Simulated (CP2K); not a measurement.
**PM6 run of C3H6O (SMILES CC(C)=O)**

What is the vertical ionisation energy of C3H6O at PM6? 

The calculation is run with CP2K 2026.2.

**Experimental background.**

From NIST CCCBDB, for the gas: dipole moment 2.88 D.

The runs below are set against these values where they give the same quantity.

**1. The system as given**

The species is C3H6O (10 atoms), meant as a singlet with charge 0. As SMILES, `CC(C)=O`. The shape is that of a PBE0-D4/def2-TZVP optimisation.

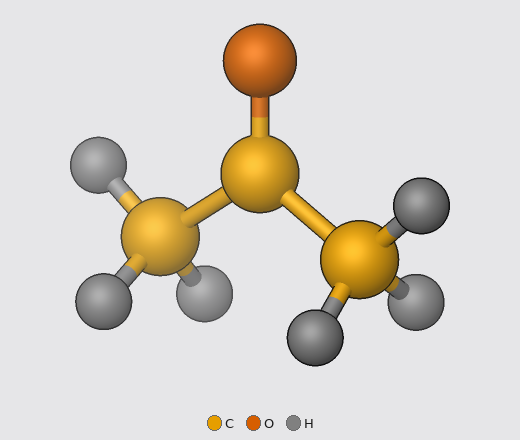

Viewed from a chosen angle; carbon amber, oxygen orange, hydrogen grey.

**2. The energy at PM6**

molecule.xyz

```xyz
10

C     -0.763500     0.843700    -0.605500
C      0.498000     0.046700    -0.400600
C      0.525100    -0.866200     0.797100
O      1.435000     0.134800    -1.154100
H     -1.637300     0.186500    -0.611300
H     -0.898500     1.540800     0.227000
H     -0.707800     1.399400    -1.539600
H     -0.233900    -1.646100     0.683600
H      1.506700    -1.325600     0.895800
H      0.276100    -0.314000     1.707400
```

mol.inp

```
&GLOBAL
 PROJECT mol
 RUN_TYPE ENERGY
 PRINT_LEVEL MEDIUM
&END GLOBAL

&FORCE_EVAL
 METHOD QUICKSTEP
 &DFT
  CHARGE 0
  MULTIPLICITY 1
  &QS
   METHOD PM6
   EPS_DEFAULT 1.0E-10
   &SE
    &COULOMB
     CUTOFF [angstrom] 50
     RC_RANGE [angstrom] 0
    &END COULOMB
    &EXCHANGE
     CUTOFF [angstrom] 50
     RC_RANGE [angstrom] 0
    &END EXCHANGE
   &END SE
  &END QS
  &POISSON
   PERIODIC NONE
   POISSON_SOLVER ANALYTIC
  &END POISSON
  &SCF
   SCF_GUESS ATOMIC
   EPS_SCF 1.0E-06
   MAX_SCF 150
   ADDED_MOS 2
   &DIAGONALIZATION
    ALGORITHM STANDARD
   &END DIAGONALIZATION
   &MIXING
    METHOD DIRECT_P_MIXING
    ALPHA 0.4
   &END MIXING
  &END SCF
  &PRINT
   &MOMENTS
    PERIODIC F
    REFERENCE COM
    MAX_MOMENT 1
   &END MOMENTS
   &MO ON
    ENERGIES T
    OCCUPATION_NUMBERS T
    NDIGITS 6
    &EACH
     QS_SCF 0
    &END EACH
    ADD_LAST NUMERIC
   &END MO
   &HIRSHFELD OFF
   &END HIRSHFELD
  &END PRINT
 &END DFT
 &SUBSYS
  &CELL
   ABC [angstrom] 13.1 13.2 13.2
   PERIODIC NONE
  &END CELL
  &TOPOLOGY
   COORD_FILE_NAME molecule.xyz
   COORD_FILE_FORMAT XYZ
   &CENTER_COORDINATES
   &END CENTER_COORDINATES
  &END TOPOLOGY
 &END SUBSYS
&END FORCE_EVAL
```

Command:

```console
$ OMP_NUM_THREADS=1 cp2k.psmp -i mol.inp -o mol.out
```

Log:

```text
CP2K| version string:                                       CP2K version 2026.2
[...]
 GLOBAL| Method name                                                        CP2K
[...]
 GLOBAL| Run type                                                         ENERGY
[...]
                             - Atoms:                                         10
[...]
                             - Spherical basis functions:                     22
[...]
 Number of electrons:                                                         24
[...]
     1 P_Mix/Diag. 0.40E+00    0.0     0.75534302       -20.5680809026 -2.06E+01
[...]
    17 DIIS/Diag.  0.16E-06    0.0     0.00000026       -27.2282707594 -4.46E-12
  *** SCF run converged in    17 steps ***
  Core-core repulsion energy [eV]:                           1582.61571621348958
  Core Hamiltonian energy [eV]:                             -1212.50446119303160
  Two-electron integral energy [eV]:                        -2222.06036481003594
  Electronic energy [eV]:                                   -2323.53464359804957
  Total energy [eV]:                                         -740.91892738456011
  Atomic reference energy [eV]:                               738.58404031921486
  Heat of formation [kcal/mol]:                               -53.84377911850874
[...]
 SE_DIPOLE| Moment [Debye]          2.71689709       0.25468227      -2.18537477
 SE_DIPOLE| Derivative [a.u.]       0.00000000       0.00000000       0.00000000
 ENERGY| Total FORCE_EVAL ( QS ) energy [hartree]            -27.228270759410258
[...]
```

It took 0.3 s on 1 thread of Arm Neoverse V1, shared host.

**3. The doublet cation, same level**

molecule.xyz is that of step 2.

molecule.inp

```
&GLOBAL
  PROJECT_NAME molecule
  RUN_TYPE ENERGY
  PRINT_LEVEL MEDIUM
&END GLOBAL
&FORCE_EVAL
  METHOD QS
  &DFT
    CHARGE 1
    MULTIPLICITY 2
    UNRESTRICTED_KOHN_SHAM T
    &QS
      METHOD PM6
      EPS_DEFAULT 1.0E-10
      &SE
        &COULOMB
          CUTOFF [angstrom] 50
          RC_RANGE [angstrom] 0
        &END COULOMB
        &EXCHANGE
          CUTOFF [angstrom] 50
          RC_RANGE [angstrom] 0
        &END EXCHANGE
      &END SE
    &END QS
    ! cluster boundary conditions
    &POISSON
      PERIODIC NONE
      POISSON_SOLVER ANALYTIC
    &END POISSON
    ! self-consistent field
    &SCF
      SCF_GUESS ATOMIC
      EPS_SCF 1.0E-06
      MAX_SCF 150
      ADDED_MOS 2
      &DIAGONALIZATION
        ALGORITHM STANDARD
      &END DIAGONALIZATION
      &MIXING
        METHOD DIRECT_P_MIXING
        ALPHA 0.4
      &END MIXING
    &END SCF
    ! extra output
    &PRINT
      &MOMENTS
        PERIODIC F
        REFERENCE COM
        MAX_MOMENT 1
      &END MOMENTS
      &MO ON
        ENERGIES T
        OCCUPATION_NUMBERS T
        NDIGITS 6
        &EACH
          QS_SCF 0
        &END EACH
        ADD_LAST NUMERIC
      &END MO
      &HIRSHFELD OFF
      &END HIRSHFELD
    &END PRINT
  &END DFT
  ! atoms, cell and kinds
  &SUBSYS
    ! vacuum box
    &CELL
      ABC [angstrom] 13.1 13.2 13.2
      PERIODIC NONE
    &END CELL
    &TOPOLOGY
      COORD_FILE_NAME molecule.xyz
      COORD_FILE_FORMAT XYZ
      &CENTER_COORDINATES
      &END CENTER_COORDINATES
    &END TOPOLOGY
  &END SUBSYS
&END FORCE_EVAL
```

Command:

```console
$ OMP_NUM_THREADS=1 cp2k.psmp -i molecule.inp -o molecule.out
```

Log:

```text
CP2K| version string:                                       CP2K version 2026.2
[...]
 GLOBAL| Method name                                                        CP2K
[...]
 GLOBAL| Run type                                                         ENERGY
[...]
                             - Atoms:                                         10
[...]
                             - Spherical basis functions:                     22
[...]
 Number of electrons:                                                         12
[...]
     1 P_Mix/Diag. 0.40E+00    0.0     0.36888960       -20.1455363724 -2.01E+01
[...]
    21 DIIS/Diag.  0.13E-06    0.0     0.00000023       -26.8714489096 -4.03E-12
  *** SCF run converged in    21 steps ***
  Core-core repulsion energy [eV]:                           1582.61571621348958
  Core Hamiltonian energy [eV]:                             -1160.47293566032772
  Two-electron integral energy [eV]:                        -2306.70418323010063
  Electronic energy [eV]:                                   -2313.82502727537803
  Total energy [eV]:                                         -731.20931106188857
  Atomic reference energy [eV]:                               738.58404031921486
  Heat of formation [kcal/mol]:                               170.06531026012161
[...]
 SE_DIPOLE| Moment [Debye]          0.93460253       0.08705612      -0.75222582
 SE_DIPOLE| Derivative [a.u.]       0.00000000       0.00000000       0.00000000
 ENERGY| Total FORCE_EVAL ( QS ) energy [hartree]            -26.871448909633877
[...]
```

It took 0.33 s on 1 thread of Arm Neoverse V1, shared host.

**4. Results**

Level: PM6.

| quantity | value |
| --- | --- |
| singlet C3H6O: total energy | -27.22827 Eh |
| singlet C3H6O: dipole moment | 3.50 D |
| singlet C3H6O: HOMO energy | -10.27 eV |
| singlet C3H6O: LUMO energy | 0.73 eV |
| singlet C3H6O: HOMO–LUMO gap | 10.99 eV |
| singlet C3H6O: heat of formation | -53.8 kcal/mol |
| doublet cation: total energy | -26.87145 Eh |
| doublet cation: HOMO energy (highest over α and β) | -18.76 eV |
| doublet cation: LUMO energy (lowest over α and β) | -9.17 eV |
| doublet cation: heat of formation | 170.1 kcal/mol |
| vertical ionisation energy (to the doublet cation) | 9.710 eV |

**Reading.** Removing an electron at fixed nuclei costs 9.71 eV (224 kcal/mol). The measured dipole moment is 2.88 D (NIST CCCBDB); the computed value is 0.62 D (21 %) too high.
